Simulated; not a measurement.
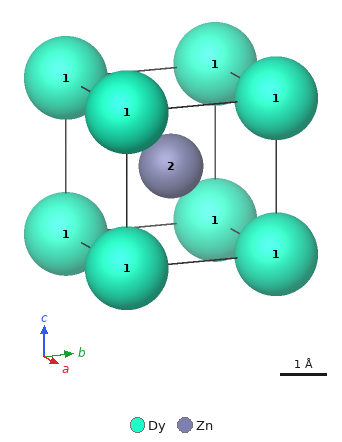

**Figure 1.** The structure (spheres-only view of the cell of the calculation, seen slightly off an axis; atoms are numbered from 1 in the order of the input).

**DyZn: single-point calculation (part 1 of 2)**

System: DyZn (2 atoms in the cell).
Method: DFT, PBE, PAW with the program's default frozen-core files, fully relativistic files with spin-orbit coupling.

The structure derives from an entry of the Crystallography Open Database. It belongs to a series of runs on one base structure; here: spin-orbit coupling, moments along 100, PAW files. Figures and captions count atoms from 1; the log counts them from 0 in places.

Input:
```yaml
crystal:
  lattice:
    - [3.568, 0.0, 0.0]
    - [0.0, 3.568, 0.0]
    - [0.0, 0.0, 3.545]
  atoms:
    - { symbol: Dy, position: [0.0, 0.0, 0.0], spin: 4.6, spin_axis: [1.0, 0.0, 0.0] }
    - { symbol: Zn, position: [0.5, 0.5, 0.5] }
magnetization:
  noncollinear: true
  spin_orbit: true
kpoints:
  mp_grid: { grid: [9, 9, 9] }
scf:
  occupations: { method: fermi_dirac, width: 0.05 }
  convergence: { dr2_threshold: 1.0e-09 }
  max_iter: 120
hamiltonian:
  xc: pbe
  pseudopotentials: { kind: paw_fr }
output:
  eigenvalues: false
  hubbard: { sites: [{ species: Dy, l: f }] }
```

Hardware: 2 threads of Arm Neoverse V2, 24 GiB of memory available, shared host.

Launched with:
```bash
dft run input.yaml --threads 2 --pin off --max-ram 4096MiB --backend cpu --events-out ev --progress --plain --runs-dir out
```

Output:
```
settings of this run that can trade accuracy for cost: output.eigenvalues: false. Do not mix this run's numbers with those of runs without the same settings; the input reference describes each key
Dy: projections on atomic orbitals take those of the free atom [Kr 4d10] 4f10 5s2 5p6 5d0 6s2, of charge +0.00 (hamiltonian.pseudopotentials.projection_atoms); the dataset's partial waves leave at most 3.6e-4 of an orbital's norm unspanned inside its sphere
band count auto-derived: 44 (N_el = 32.0; filled up to band 32; 40 by the electrons, moments and atoms)
Engine: dft, aarch64-unknown-linux-gnu
Pseudopotentials: kind: paw_fr
Pseudopotential: Dy, paw_fr, valence charge 20, recommended cutoff 420 eV (normal), Dy.paw#standard-fr
Pseudopotential: Zn, paw_fr, valence charge 12, recommended cutoff 420 eV (normal), Zn.paw#standard-fr
Functional definition: PBE
  parameter kappa = 0.804
  parameter beta = 0.06672455060314922
  exchange = pbe_x(kappa = kappa, mu = beta*pi^2/3)
  correlation = pbe_c(beta = beta)
Crystal: 2 atoms, lattice volume = 45.130 Å³
Basis set: ecut = 420 eV, 895 PW (Γ)
Bands: 44, of which v1, the nominal top of the filled ones, is band 32 counted from 1 (31 counted from 0)
Symmetry: 4 space group operations + 4 with time reversal
Magnetic group: BNS 47.252 (UNI 350), of the structure as read, at distance tolerance 3.6e-5 Å
k-points: 125 of 729 (time reversal used)
Projection manifold: j_resolved (fully-relativistic pseudo-atomic orbitals)
Non-local potential: Dy, projectors of the file, l = 0: 3, l = 1: 4, l = 2: 4, l = 3: 6
Non-local potential: Zn, projectors of the file, l = 0: 2, l = 1: 4, l = 2: 6, l = 3: 2
PAW form: soft (Blöchl's): semilocal exchange-correlation on the pseudo side does not see the compensation charge
PAW one-centre angular grid: Dy, 590 points (default); XC on 64 Gauss nodes
PAW one-centre angular grid: Zn, 590 points (default); XC on 64 Gauss nodes
Initial density: superposition of atomic densities (chi_scale 0.1, normalization cell)
Starting moments: Σ|m| = 4.6 μB on 1 of 2 sites
Initial wavefunctions: pseudopotential atomic-orbital guess
Functional: x = pbe(κ = 0.804, μ = 0.2195149727645171), c = pbe(β = 0.06672455060314922)
SCF iter   1: F=—  HF=-13936.440141 eV  |F-HF|=—  |Δ(HF+E_count)|=         —  Δρ=2.76e-1  dr2=8.91e-1  dr2_m=7.87e0  ethr=3.10e-3  |M|=4.75e0 ∫|m|=4.76e0 μB  |m|>n=0.0e0 m-floor=0.0e0 τ_xc=1.7e-15 mc-row=0.0e0  β_m=0.30  ⟨swp⟩=8.2  Hψ=29857  notcnv=0  defer=4
Mixer restart at iter 1: flushing history
preconditioner: auto → Kerker (q_TF=auto, 2.576 Å⁻¹)  [metal: Δε(μ)=0.001 eV  Ē_g=8.936 eV  σ=0.050 eV  W_gap=0.01  n_scr=18 (ndim 8)  ℏωp=30.3 eV  f_vac=0.000  D(μ)=7.60/eV (n_scr^D=122)]
spin=Noncollinear: Kerker preconditioning applied to the charge; magnetization (m_x, m_y, m_z) channels mix plain (no charge-response kernel on spin).
SCF iter   2: F=—  HF=-13936.596858 eV  |F-HF|=—  |Δ(HF+E_count)|=   1.57e-1  Δρ=2.05e-1  dr2=2.13e-1  dr2_m=4.33e0  ethr=2.78e-3  |M|=4.74e0 ∫|m|=4.75e0 μB  |m|>n=0.0e0 m-floor=0.0e0 τ_xc=1.3e-3 mc-row=0.0e0  β_m=0.65  ⟨swp⟩=2.0  Hψ=10868  notcnv=0  defer=122
SCF iter   3: F=—  HF=-13938.151265 eV  |F-HF|=—  |Δ(HF+E_count)|=    1.55e0  Δρ=6.28e-2  dr2=1.03e0  dr2_m=1.07e-2  ethr=6.66e-4  |M|=4.69e0 ∫|m|=4.70e0 μB  |m|>n=0.0e0 m-floor=0.0e0 τ_xc=1.4e-3 mc-row=0.0e0  β_m=0.51  ⟨swp⟩=5.2  Hψ=16261  notcnv=0  defer=124
SCF iter   4: F=—  HF=-13937.103452 eV  |F-HF|=—  |Δ(HF+E_count)|=    1.05e0  Δρ=6.53e-3  dr2=2.16e-2  dr2_m=2.89e-3  ethr=6.66e-4  |M|=4.67e0 ∫|m|=4.68e0 μB  |m|>n=0.0e0 m-floor=0.0e0 τ_xc=1.2e-3 mc-row=0.0e0  β_m=0.75  ⟨swp⟩=4.2  Hψ=17415  notcnv=0  defer=61
SCF iter   5: F=—  HF=-13937.010086 eV  |F-HF|=—  |Δ(HF+E_count)|=   9.34e-2  Δρ=3.31e-3  dr2=6.93e-3  dr2_m=9.11e-4  ethr=6.76e-5  |M|=4.67e0 ∫|m|=4.68e0 μB  |m|>n=0.0e0 m-floor=0.0e0 τ_xc=1.1e-3 mc-row=0.0e0  β_m=0.88  ⟨swp⟩=2.9  Hψ=11689  notcnv=0  defer=129
SCF iter   6: F=—  HF=-13936.984977 eV  |F-HF|=—  |Δ(HF+E_count)|=         —  Δρ=1.33e-2  dr2=9.25e-3  dr2_m=2.11e-2  ethr=2.17e-5  |M|=4.70e0 ∫|m|=4.71e0 μB  |m|>n=0.0e0 m-floor=0.0e0 τ_xc=9.2e-4 mc-row=0.0e0  β_m=0.88  ⟨swp⟩=2.9  Hψ=11393  notcnv=0  defer=133
Mixer restart at iter 6: flushing history
SCF iter   7: F=—  HF=-13937.187828 eV  |F-HF|=—  |Δ(HF+E_count)|=   2.03e-1  Δρ=5.92e-3  dr2=7.97e-3  dr2_m=4.38e-3  ethr=2.17e-5  |M|=4.68e0 ∫|m|=4.69e0 μB  |m|>n=0.0e0 m-floor=0.0e0 τ_xc=4.1e-3 mc-row=0.0e0  β_m=0.94  ⟨swp⟩=3.0  Hψ=12349  notcnv=0  defer=133
SCF iter   8: F=—  HF=-13937.216403 eV  |F-HF|=—  |Δ(HF+E_count)|=   2.86e-2  Δρ=6.75e-3  dr2=1.34e-2  dr2_m=1.11e-3  ethr=2.17e-5  |M|=4.68e0 ∫|m|=4.69e0 μB  |m|>n=0.0e0 m-floor=0.0e0 τ_xc=6.6e-3 mc-row=0.0e0  β_m=0.77  ⟨swp⟩=3.9  Hψ=14952  notcnv=0  defer=193
SCF iter   9: F=—  HF=-13937.199808 eV  |F-HF|=—  |Δ(HF+E_count)|=   1.66e-2  Δρ=3.48e-3  dr2=3.51e-3  dr2_m=1.35e-3  ethr=2.17e-5  |M|=4.66e0 ∫|m|=4.67e0 μB  |m|>n=0.0e0 m-floor=0.0e0 τ_xc=6.9e-3 mc-row=0.0e0  β_m=0.89  ⟨swp⟩=3.7  Hψ=13691  notcnv=0  defer=179
SCF iter  10: F=—  HF=-13937.185050 eV  |F-HF|=—  |Δ(HF+E_count)|=   1.48e-2  Δρ=1.15e-3  dr2=5.03e-4  dr2_m=7.13e-5  ethr=1.10e-5  |M|=4.65e0 ∫|m|=4.66e0 μB  |m|>n=0.0e0 m-floor=0.0e0 τ_xc=8.0e-3 mc-row=0.0e0  β_m=0.92  ⟨swp⟩=2.7  Hψ=11916  notcnv=0  defer=193
SCF iter  11: F=—  HF=-13937.183613 eV  |F-HF|=—  |Δ(HF+E_count)|=         —  Δρ=6.22e-3  dr2=1.39e-2  dr2_m=3.49e-3  ethr=1.57e-6  |M|=4.60e0 ∫|m|=4.61e0 μB  |m|>n=0.0e0 m-floor=0.0e0 τ_xc=8.2e-3 mc-row=0.0e0  β_m=0.92  ⟨swp⟩=2.1  Hψ=9238  notcnv=0  defer=194
Mixer restart at iter 11: flushing history
SCF iter  12: F=—  HF=-13937.278028 eV  |F-HF|=—  |Δ(HF+E_count)|=   9.44e-2  Δρ=7.73e-2  dr2=2.08e0  dr2_m=5.26e-1  ethr=1.57e-6  |M|=5.20e0 ∫|m|=5.20e0 μB  |m|>n=0.0e0 m-floor=0.0e0 τ_xc=8.1e-3 mc-row=0.0e0  β_m=0.46  ⟨swp⟩=5.6  Hψ=19252  notcnv=0  defer=194  recentre
SCF iter  13: F=—  HF=-13937.182983 eV  |F-HF|=—  |Δ(HF+E_count)|=   9.50e-2  Δρ=1.74e-3  dr2=1.14e-3  dr2_m=2.64e-4  ethr=1.57e-6  |M|=4.63e0 ∫|m|=4.64e0 μB  |m|>n=0.0e0 m-floor=0.0e0 τ_xc=8.2e-3 mc-row=0.0e0  β_m=0.39  ⟨swp⟩=4.9  Hψ=19522  notcnv=0  defer=150
SCF iter  14: F=—  HF=-13937.182930 eV  |F-HF|=—  |Δ(HF+E_count)|=   5.27e-5  Δρ=1.08e-4  dr2=6.44e-6  dr2_m=7.16e-7  ethr=1.57e-6  |M|=4.64e0 ∫|m|=4.65e0 μB  |m|>n=0.0e0 m-floor=0.0e0 τ_xc=8.2e-3 mc-row=0.0e0  β_m=0.56  ⟨swp⟩=1.1  Hψ=5358  notcnv=0  defer=150
SCF iter  15: F=—  HF=-13937.182936 eV  |F-HF|=—  |Δ(HF+E_count)|=   5.93e-6  Δρ=4.74e-4  dr2=7.66e-5  dr2_m=2.16e-5  ethr=2.01e-8  |M|=4.64e0 ∫|m|=4.65e0 μB  |m|>n=0.0e0 m-floor=0.0e0 τ_xc=8.2e-3 mc-row=0.0e0  β_m=0.56  ⟨swp⟩=2.1  Hψ=9253  notcnv=0  defer=150
SCF iter  16: F=—  HF=-13937.182937 eV  |F-HF|=—  |Δ(HF+E_count)|=   1.15e-6  Δρ=4.32e-4  dr2=6.72e-5  dr2_m=1.65e-5  ethr=2.01e-8  |M|=4.64e0 ∫|m|=4.65e0 μB  |m|>n=0.0e0 m-floor=0.0e0 τ_xc=8.2e-3 mc-row=0.0e0  β_m=0.54  ⟨swp⟩=2.5  Hψ=8346  notcnv=0  defer=150
SCF iter  17: F=—  HF=-13937.182934 eV  |F-HF|=—  |Δ(HF+E_count)|=   2.90e-6  Δρ=4.20e-5  dr2=5.16e-7  dr2_m=1.83e-7  ethr=2.01e-8  |M|=4.64e0 ∫|m|=4.65e0 μB  |m|>n=0.0e0 m-floor=0.0e0 τ_xc=8.2e-3 mc-row=0.0e0  β_m=0.67  ⟨swp⟩=2.0  Hψ=6793  notcnv=0  defer=150
SCF iter  18: F=—  HF=-13937.182934 eV  |F-HF|=—  |Δ(HF+E_count)|=   8.29e-8  Δρ=5.76e-5  dr2=1.18e-6  dr2_m=3.43e-7  ethr=1.61e-9  |M|=4.64e0 ∫|m|=4.65e0 μB  |m|>n=0.0e0 m-floor=0.0e0 τ_xc=8.2e-3 mc-row=0.0e0  β_m=0.67  ⟨swp⟩=1.1  Hψ=5373  notcnv=0  defer=150
SCF iter  19: F=—  HF=-13937.182934 eV  |F-HF|=—  |Δ(HF+E_count)|=   5.50e-9  Δρ=2.43e-5  dr2=2.05e-7  dr2_m=5.72e-8  ethr=1.61e-9  |M|=4.64e0 ∫|m|=4.65e0 μB  |m|>n=0.0e0 m-floor=0.0e0 τ_xc=8.2e-3 mc-row=0.0e0  β_m=0.71  ⟨swp⟩=1.0  Hψ=5350  notcnv=0  defer=150
SCF iter  20: F=—  HF=-13937.182935 eV  |F-HF|=—  |Δ(HF+E_count)|=   2.01e-8  Δρ=2.04e-5  dr2=1.51e-7  dr2_m=4.14e-8  ethr=6.42e-10  |M|=4.64e0 ∫|m|=4.65e0 μB  |m|>n=0.0e0 m-floor=0.0e0 τ_xc=8.2e-3 mc-row=0.0e0  β_m=0.84  ⟨swp⟩=2.4  Hψ=8613  notcnv=0  defer=150
SCF iter  21: F=—  HF=-13937.182935 eV  |F-HF|=—  |Δ(HF+E_count)|=   9.28e-9  Δρ=2.27e-5  dr2=1.86e-7  dr2_m=4.89e-8  ethr=4.72e-10  |M|=4.64e0 ∫|m|=4.65e0 μB  |m|>n=0.0e0 m-floor=0.0e0 τ_xc=8.2e-3 mc-row=0.0e0  β_m=0.86  ⟨swp⟩=1.0  Hψ=5350  notcnv=0  defer=150
SCF iter  22: F=—  HF=-13937.182935 eV  |F-HF|=—  |Δ(HF+E_count)|=   3.09e-9  Δρ=1.05e-5  dr2=3.91e-8  dr2_m=8.98e-9  ethr=4.72e-10  |M|=4.64e0 ∫|m|=4.65e0 μB  |m|>n=0.0e0 m-floor=0.0e0 τ_xc=8.2e-3 mc-row=0.0e0  β_m=0.65  ⟨swp⟩=1.0  Hψ=5350  notcnv=0  defer=150
SCF iter  23: F=—  HF=-13937.182935 eV  |F-HF|=—  |Δ(HF+E_count)|=   1.55e-9  Δρ=6.79e-6  dr2=1.68e-8  dr2_m=3.23e-9  ethr=1.22e-10  |M|=4.64e0 ∫|m|=4.65e0 μB  |m|>n=0.0e0 m-floor=0.0e0 τ_xc=8.2e-3 mc-row=0.0e0  β_m=0.49  ⟨swp⟩=2.0  Hψ=6627  notcnv=0  defer=150
SCF iter  24: F=—  HF=-13937.182935 eV  |F-HF|=—  |Δ(HF+E_count)|=   1.15e-9  Δρ=4.87e-6  dr2=8.98e-9  dr2_m=1.88e-9  ethr=5.25e-11  |M|=4.64e0 ∫|m|=4.65e0 μB  |m|>n=0.0e0 m-floor=0.0e0 τ_xc=8.2e-3 mc-row=0.0e0  β_m=0.75  ⟨swp⟩=1.0  Hψ=5352  notcnv=0  defer=150
SCF iter  25: F=-13937.182935 eV  HF=-13937.182935 eV  |F-HF|=2.75e-10  |Δ(HF+E_count)|=  3.07e-10  Δρ=9.25e-7  dr2=3.50e-10  dr2_m=7.16e-11  ethr=3.13e-12  |M|=4.64e0 ∫|m|=4.65e0 μB  |m|>n=0.0e0 m-floor=0.0e0 τ_xc=8.2e-3 mc-row=0.0e0  ⟨swp⟩=2.1  Hψ=14474  notcnv=0
SCF 1 converged in 25 iterations: F = -13937.182935 eV  dr2 = 3.50e-10
  greatest PAW one-centre occupation: 0.994 electrons in one spin orbital (limit 2), on the Dy atom at site 0 (counted from 0), in its partial waves of l = 0
Symmetry: 4 space group operations
k-points: 205 of 729
Projection manifold: j_resolved (fully-relativistic pseudo-atomic orbitals)
```

Cost: the run behind this (2 atoms in its input) took 6.5 min on 2 threads of Arm Neoverse V2. The machine was shared with other jobs. The program was a development build.
